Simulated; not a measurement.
# Al₂O₃: the best doping with holes

Al₂O₃ (space group C2/c, No. 15), a = 8.761 Å, b = 5.736 Å, c = 5.100 Å and β = 114.2°, at 300 K. Bands from the unnamed code (r²SCAN, 6 × 6 × 6 k-points) were interpolated to a fine mesh. The curves assume rigid bands and one relaxation time τ for all carriers. The cell was relaxed with PBEsol.

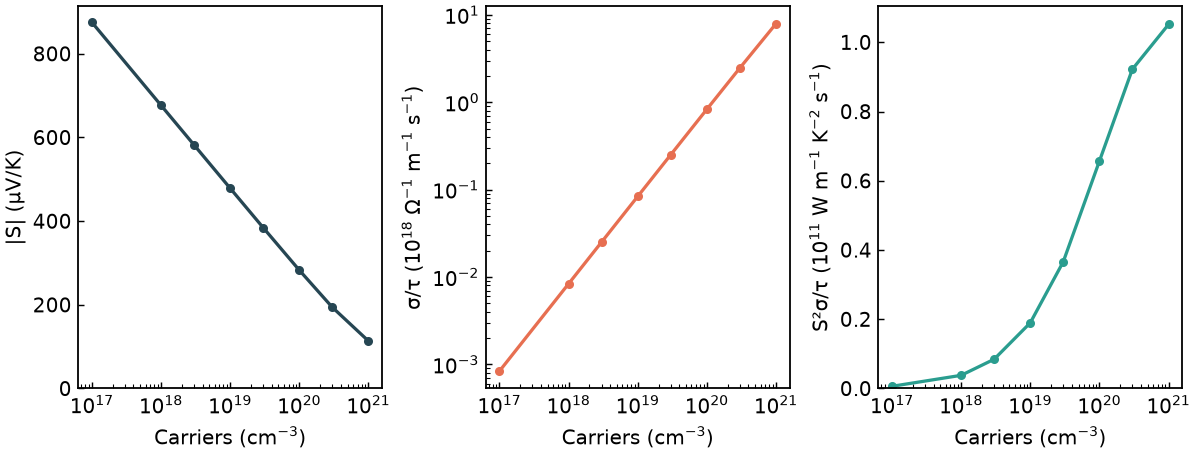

|S| falls with doping while the conductivity rises, so their combination S²σ has a best doping. Here S²σ/τ still rises at 10²¹ cm⁻³, the heaviest doping shown, where |S| is 114 µV/K. To turn this into a power factor one needs τ, which these bands don't give: with τ = 10 fs it would be 11 µW cm⁻¹ K⁻². A crystal with so wide a gap can hardly be doped like this; the curves show what its bands alone would give. Holes in wide-gap oxides tend to be trapped, so they may not conduct in bands at all. Al₂O₃ normally takes another structure (R3̄c).

Values given without a source come from calculations.

Wall times in the study that this comes from, which may hold more runs than are used here (unnamed code, r2SCAN, Al2O3, 10 atoms, k-mesh 4×4×4, cutoff 600 eV), all on 4 threads of Arm Neoverse V1, shared host:

| run | dense mesh | wall time |
| --- | --- | --- |
| SCF | – | 7.9 s |
| SCF, dense-mesh levels and bands, from a saved state | 6×6×6 | 16 s |
| SCF and states at listed k-points, from a saved state | – | 16 s |

Each time is that of one step. Some steps read the files of earlier runs, which need not all be listed here.
